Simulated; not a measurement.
# Bands of TiO₂ along high-symmetry lines

A single layer of TiO₂ with a hexagonal cell, 1.9 Å from its lowest to its highest nuclei; a = 2.990 Å in the plane. These bands were calculated with the PBE functional (a plane-wave cutoff of 420 eV and 10 × 10 × 1 k-points). Zero is the top of the valence band.

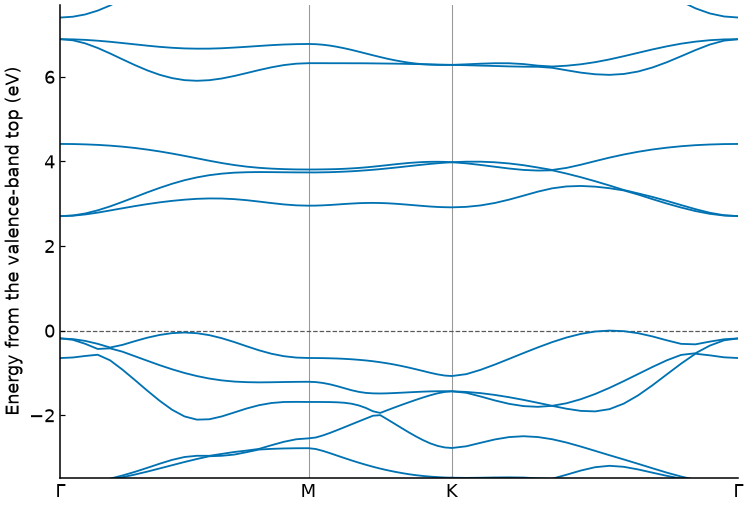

On the lines shown, the highest filled state is between Γ and K (about 45 % of the way from Γ), the lowest empty one at Γ. That makes an indirect gap of 2.71 eV. Vertical transitions start at 2.89 eV, at Γ. Gaps from PBE tend to fall short of measured ones, often by a third or more.

```
point  highest filled (eV)  lowest empty (eV)  difference (eV)
    Γ                −0.19               2.71             2.89
    M                −0.65               2.95             3.60
    K                −1.07               2.91             3.99
```

Cost of the run (SCF and bands, PBE, TiO2, 3 atoms, k-mesh 10×10×1, cutoff 420 eV): 0.75 s of wall time on 4 threads of AMD EPYC 9R45 (Zen 5), shared host.
